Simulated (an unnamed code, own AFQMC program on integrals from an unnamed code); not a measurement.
# H₂O− (doublet): AFQMC on the coupled-cluster ladder at angle H2–O1–H3 = 101.6°, aug-cc-pVDZ, part 2 of 2

unnamed code, Gaussian basis, and an in-house AFQMC program on its integrals; all values are calculated; aug-cc-pVDZ, frozen cores. Earlier steps stand in the parts before.

**9. CCSDT(Q) on UHF**

The input, in.yaml:

```yaml
crystal:
  periodic: [false, false, false]
  atoms:
    - {symbol: O, position_ang: [0.000000, -0.069082, 0.000000]}
    - {symbol: H, position_ang: [0.000000, 0.548282, 0.757588]}
    - {symbol: H, position_ang: [0.000000, 0.548282, -0.757588]}
basis:
  gaussian: {orbitals: aug-cc-pVDZ}
total_charge: -1
magnetization: {spin_polarized: true, initial_magnetization: 1}
correlation: {method: ccsdt_q, electrons: outside_noble_gas}
```

Run with:

```
$ dft run in.yaml --threads 1 --pin off --events-out ev --progress --plain --max-ram 1382MiB
```

Output:

```text
Functional definition: HF
  name "HF"
  cite "Fock, Z. Phys. 61, 126 (1930) doi:10.1007/BF01340294"
  parent pbe
  exchange = exact_x
  correlation = 0
657 factors; integrals over basis functions are off by at most 2.3e-7 eV
mean field evaluation 1: about -2065.7353 eV, gradient 2.2e1 eV
mean field evaluation 2: about -2065.7370 eV, gradient 2.2e1 eV
mean field evaluation 4: about -2068.1548 eV, gradient 1.7e0 eV
mean field evaluation 8: about -2068.2044 eV, gradient 1.6e-1 eV
mean field evaluation 16: about -2068.1895 eV, gradient 8.1e-1 eV
mean field evaluation 32: about -2068.2026 eV, gradient 1.3e-1 eV
mean field evaluation 64: about -2067.5596 eV, gradient 1.2e-2 eV
mean field evaluation 96: about -2059.5302 eV, gradient 6.2e-3 eV
mean field evaluation 128: about -2064.4398 eV, gradient 1.4e-2 eV
mean field evaluation 160: about -2062.6445 eV, gradient 3.9e-4 eV
a density is far from that of the atoms, so the factors are made again for it
675 factors; integrals over basis functions are off by at most 1.7e-7 eV
mean field evaluation 192: about -2068.2049 eV, gradient 2.1e-6 eV
mean field evaluation 224: about -2067.4360 eV, gradient 2.8e0 eV
mean field evaluation 256: about -2067.5590 eV, gradient 1.5e-1 eV
mean field evaluation 288: about -2061.5384 eV, gradient 1.3e-2 eV
mean field evaluation 320: about -2068.2049 eV, gradient 3.0e-2 eV
mean field evaluation 352: about -2064.4397 eV, gradient 1.2e-2 eV
mean field -2068.20492272 eV, -76.0051290303 hartree, gradient 2.3e-6 eV, S^2 0.750451; 8 other end points of the search recorded, 0 dependent functions left out
determinant -2068.20492272 eV, -76.0051290303 hartree, with singles and doubles -2074.60757335 eV, -76.2404221011 hartree
determinant -2067.55956131 eV, -75.9814124360 hartree, with singles and doubles -2073.85267539 eV, -76.2126801127 hartree
1 core orbitals not correlated: weight in the atoms' cores, before any rotation towards them, 1.000 or more for the frozen orbitals, at most 0.000 for the correlated occupied ones
reference -2068.20492272 eV, -76.0051290303 hartree; 5, 4 occupied and 35, 36 virtual orbitals, 675 factors
second order -6.19823780 eV of doubles, -0.00000000 eV of singles
cycle   1  -6.22731821 eV  change   -2.9e-2 eV  update   7.1e-2
cycle   2  -6.46363089 eV  change   -2.4e-1 eV  update   3.4e-2
cycle   3  -6.61994872 eV  change   -1.6e-1 eV  update   1.7e-2
cycle   4  -6.60332975 eV  change    1.7e-2 eV  update   5.5e-3
cycle   5  -6.58735455 eV  change    1.6e-2 eV  update   2.5e-3
cycle   6  -6.58800410 eV  change   -6.5e-4 eV  update   9.4e-4
cycle   7  -6.58878426 eV  change   -7.8e-4 eV  update   3.3e-4
cycle   8  -6.58874743 eV  change    3.7e-5 eV  update   1.2e-4
cycle   9  -6.58867647 eV  change    7.1e-5 eV  update   5.0e-5
cycle  10  -6.58871167 eV  change   -3.5e-5 eV  update   2.2e-5
cycle  11  -6.58867108 eV  change    4.1e-5 eV  update   9.2e-6
cycle  12  -6.58867060 eV  change    4.8e-7 eV  update   3.2e-6
cycle  13  -6.58867362 eV  change   -3.0e-6 eV  update   1.4e-6
cycle  14  -6.58867274 eV  change    8.8e-7 eV  update   4.6e-7
perturbative correction -0.01566549 eV, -0.0005756961 hartree
Total energy: -2074.80926095 eV, -76.2478339836 hartree
```

Wall time 44 s (1 thread of Arm Neoverse N1, shared host); peak memory 0.38 GiB.

From the report: ⟨S²⟩ of the determinant 0.750 (pure doublet: 0.75); correlation -6.6043 eV; T1 0.019; largest double amplitude 0.03.

**10. Phaseless AFQMC, CISD trial on UHF**

It reads the integrals that the CCSD(T) run on this determinant wrote.

Run with:

```
$ afqmc ham --method phaseless --trial cisd --walkers 60 --populations 1 --least-time 40 --time-step 0.005 --steps-per-block 50 --equilibration-blocks 28 --max-blocks 300 --target-error 0.00036 --factor-cut 1e-05 --start spin_pure --seed 1162 --release-times 0.24,0.51,0.99,1.62,2.4 --release-step 0.03 --release-every 4 --taylor-order 6
```

Output:

```text
orbitals 40  electrons 5 4  factors 308 of 385
reference energy -76.00512887 Eh
CCSD correlation -0.23560175 Eh in 10 cycles, weight of the determinant in the CISD state 0.9272
energy of the start -76.240729 Eh
 block  time / (1/Eh)  mean weight  energy / Eh
     1     0.250  0.9978  -76.239411
     2     0.500  0.9995  -76.241668
     3     0.750  1.0008  -76.242900
     4     1.000  0.9998  -76.244393
     5     1.250  0.9977  -76.246770
     6     1.500  1.0015  -76.250701
     7     1.750  0.9987  -76.245716
     8     2.000  0.9991  -76.243377
     9     2.250  0.9994  -76.244623
    10     2.500  0.9985  -76.241938
    17     4.250  0.9998  -76.254077
    25     6.250  1.0012  -76.243434
    33     8.250  0.9997  -76.246632
    41    10.250  0.9967  -76.247866
    49    12.250  1.0007  -76.251793
    57    14.250  0.9988  -76.246705
    65    16.250  1.0010  -76.251397
    73    18.250  1.0014  -76.242809
    81    20.250  1.0031  -76.251801
    89    22.250  0.9975  -76.246049
    97    24.250  0.9988  -76.244372
   105    26.250  1.0018  -76.247774
   113    28.250  1.0020  -76.248770
   121    30.250  1.0018  -76.250738
   129    32.250  0.9995  -76.249289
   137    34.250  0.9990  -76.246639
   145    36.250  1.0014  -76.253418
   153    38.250  1.0021  -76.254850
   161    40.250  1.0008  -76.243186
   169    42.250  0.9997  -76.246604
   177    44.250  0.9999  -76.246486
   185    46.250  0.9993  -76.254516
   193    48.250  0.9995  -76.243798
   201    50.250  1.0006  -76.248757
   209    52.250  1.0011  -76.244994
   217    54.250  1.0017  -76.250380
   225    56.250  1.0003  -76.245274
   233    58.250  0.9971  -76.245422
   241    60.250  0.9996  -76.251755
   249    62.250  0.9980  -76.243394
   257    64.250  0.9956  -76.243923
   265    66.250  1.0004  -76.245976
   273    68.250  1.0009  -76.246832
   281    70.250  0.9977  -76.250451
   289    72.250  0.9989  -76.244947
   297    74.250  0.9958  -76.250408
   305    76.250  1.0007  -76.252589
   313    78.250  1.0009  -76.252384
   321    80.250  0.9990  -76.242958
blocks merged  error / Eh  count
     1  0.000262  300
     2  0.000308  150
     4  0.000359  75
     8  0.000397  37
    16  0.000391  18
    32  0.000245  9
released: time / (1/Eh)  energy / Eh  error  mean overlap
  0.24  -76.247668  0.000396  1.0042
  0.51  -76.247356  0.000403  1.0105
  0.99  -76.247990  0.000434  1.0054
  1.62  -76.247850  0.000354  1.0060
  2.40  -76.247349  0.000483  0.9923
energy -76.247951 +/- 0.000397 Eh
```

Energy -2074.8124 ± 0.0108 eV. Caveats: constraint bias not in the error.

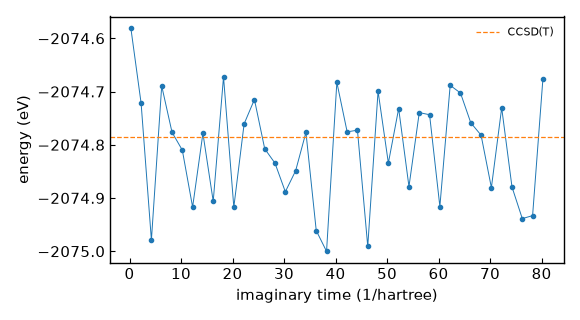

Block energies along the walk.

**11. Phaseless AFQMC, single-determinant trial on UHF**

It reads the integrals that the CCSD(T) run on this determinant wrote.

Run with:

```
$ afqmc ham --method phaseless --trial hf --walkers 120 --populations 1 --least-time 40 --time-step 0.005 --steps-per-block 20 --equilibration-blocks 112 --max-blocks 600 --target-error 0.00108 --factor-cut 1e-05 --start spin_pure --seed 5585 --taylor-order 6
```

Output:

```text
orbitals 40  electrons 5 4  factors 308 of 385
reference energy -76.00512887 Eh
CCSD correlation -0.23560175 Eh in 10 cycles, weight of the determinant in the CISD state 0.9272
energy of the start -76.005134 Eh
 block  time / (1/Eh)  mean weight  energy / Eh
     1     0.100  1.0040  -76.081600
     2     0.200  1.0024  -76.123771
     3     0.300  1.0029  -76.150943
     4     0.400  1.0003  -76.193086
     5     0.500  0.9979  -76.177457
     6     0.600  1.0016  -76.205923
     7     0.700  1.0009  -76.178129
     8     0.800  1.0006  -76.177119
     9     0.900  0.9999  -76.215810
    10     1.000  0.9996  -76.248910
    18     1.800  1.0012  -76.261750
    35     3.500  1.0007  -76.245433
    52     5.200  1.0026  -76.284993
    69     6.900  1.0013  -76.276516
    86     8.600  1.0009  -76.258826
   103    10.300  0.9986  -76.262707
   120    12.000  1.0016  -76.268847
   137    13.700  1.0009  -76.276195
   154    15.400  1.0001  -76.229547
   171    17.100  1.0001  -76.270235
   188    18.800  1.0003  -76.255349
   205    20.500  0.9980  -76.244853
   222    22.200  0.9995  -76.269904
   239    23.900  0.9986  -76.281248
   256    25.600  1.0007  -76.263592
   273    27.300  0.9994  -76.229943
   290    29.000  0.9987  -76.221593
   307    30.700  1.0012  -76.280662
   324    32.400  1.0014  -76.234876
   341    34.100  0.9988  -76.214353
   358    35.800  0.9980  -76.322674
   375    37.500  0.9973  -76.278966
   392    39.200  0.9989  -76.253940
   409    40.900  1.0009  -76.221055
   426    42.600  0.9963  -76.204078
   443    44.300  1.0025  -76.267744
   460    46.000  1.0014  -76.255253
   477    47.700  1.0016  -76.211857
   494    49.400  0.9990  -76.232339
   511    51.100  1.0007  -76.310449
   528    52.800  0.9992  -76.231324
   545    54.500  1.0010  -76.283287
   562    56.200  1.0023  -76.272683
   579    57.900  1.0009  -76.251183
   596    59.600  0.9985  -76.248223
   613    61.300  0.9978  -76.257755
   630    63.000  1.0006  -76.220952
   647    64.700  0.9999  -76.236815
   664    66.400  0.9988  -76.258164
   681    68.100  0.9993  -76.227325
   698    69.800  1.0000  -76.238521
blocks merged  error / Eh  count
     1  0.001068  600
     2  0.001390  300
     4  0.001749  150
     8  0.002102  75
    16  0.002448  37
    32  0.002605  18
    64  0.002509  9
energy -76.249638 +/- 0.002605 Eh
```

Energy -2074.8584 ± 0.0709 eV. Caveats: constraint bias not in the error; error above the target.

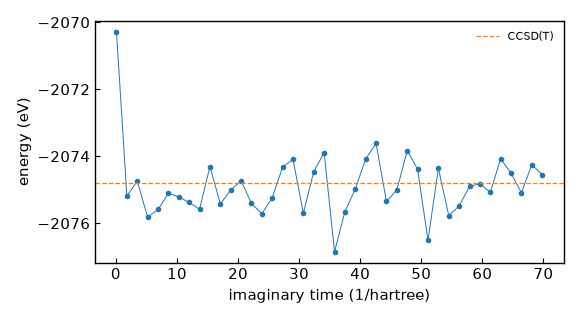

Block energies along the walk.

**12. Free-projection AFQMC, CISD trial on UHF**

It reads the integrals that the CCSD(T) run on this determinant wrote.

Run with:

```
$ afqmc ham --method free --trial cisd --walkers 60 --time-step 0.03 --max-blocks 80 --target-error 0.00036 --factor-cut 1e-05 --seed 373 --times 0,0.3,0.6,1.2,1.8,2.4,3.6,4.8,6 --taylor-order 8
```

Output:

```text
orbitals 40  electrons 5 4  factors 308 of 385
reference energy -76.00512887 Eh
CCSD correlation -0.23560175 Eh in 10 cycles, weight of the determinant in the CISD state 0.9272
repeat  energy at the last time / Eh  error
    10  -76.244182  0.001508
    20  -76.246757  0.001482
    30  -76.247195  0.001159
    40  -76.246388  0.000960
    50  -76.247391  0.000985
    60  -76.247646  0.000992
    70  -76.247352  0.000928
    80  -76.247114  0.000845
time / (1/Eh)  energy / Eh  error  mean overlap
  0.00  -76.240989  0.000200  1.0799
  0.30  -76.245778  0.000251  1.0879
  0.60  -76.246890  0.000236  1.0838
  1.20  -76.247257  0.000256  1.0930
  1.80  -76.247640  0.000394  1.1020
  2.40  -76.247556  0.000274  1.0988
  3.60  -76.248718  0.000683  1.1009
  4.80  -76.248395  0.000623  1.0896
  6.00  -76.247114  0.000845  1.1542
energy -76.247114 +/- 0.000845 Eh
```

Hardware: 1 thread of Arm Neoverse N1, shared host.

Energy -2074.7897 ± 0.0230 eV. Caveats: remainder of the start not in the error; error above the target.

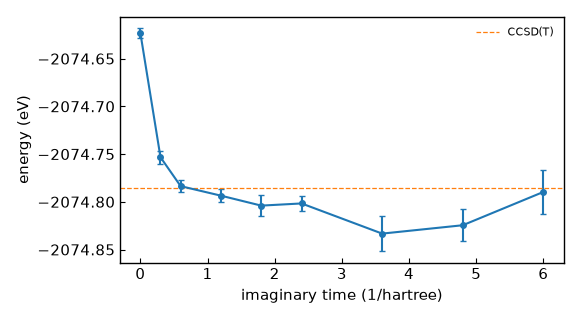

Energy against projection time, with error bars.

**13. All levels side by side**

On the UHF determinant, counted from CCSDT(Q) (a yardstick, not exact):

```tsv
level	energy (eV)	from CCSDT(Q) (kcal/mol)	statistical error (kcal/mol)
HF	-2068.2049	+152.30	
MP2	-2074.4031	+9.37	
CCSD	-2074.6160	+4.46	
CCSD(T)	-2074.7856	+0.55	
CCSDT(Q)	-2074.8093	0.00	
Phaseless AFQMC, CISD trial, step 0.005, 60 walkers	-2074.8124	-0.07	0.25
Phaseless AFQMC, single-determinant trial, step 0.005, 120 walkers	-2074.8584	-1.13	1.63
Free-projection AFQMC, CISD trial, step 0.03, 60 walkers	-2074.7897	+0.45	0.53
```

The functionals' totals stand on their own zeros and serve differences with other points: PBE -2077.319 eV; r2SCAN -2078.369 eV; PBE0 -2077.263 eV; B3LYP -2079.616 eV; wB97M-V -2078.470 eV; B2PLYP -2077.707 eV.

**14. Summary of results**

The summary covers parts 1 to 2.

| quantity | value |
| --- | --- |
| CCSD(T) on UHF from CCSDT(Q) | +0.55 kcal/mol |
| Phaseless AFQMC, CISD trial on UHF from CCSDT(Q) | -0.07 ± 0.25 kcal/mol |
| Phaseless AFQMC, single-determinant trial on UHF from CCSDT(Q) | -1.13 ± 1.63 kcal/mol |
| Free-projection AFQMC, CISD trial on UHF from CCSDT(Q) | +0.45 ± 0.53 kcal/mol |

**Reading.** On UHF the phaseless walk with the CISD trial lies -0.07 kcal/mol from CCSDT(Q), within three error bars. Free projection has no constraint; at the last time it gives +0.45 ± 0.53 kcal/mol, and from a start that isn't spin pure other spins can mix in. Error bars are statistical and leave out the constraint, the time step and what remains of the start.

The anion's highest level is positive in at least one run, so there the basis alone may hold the extra electron.
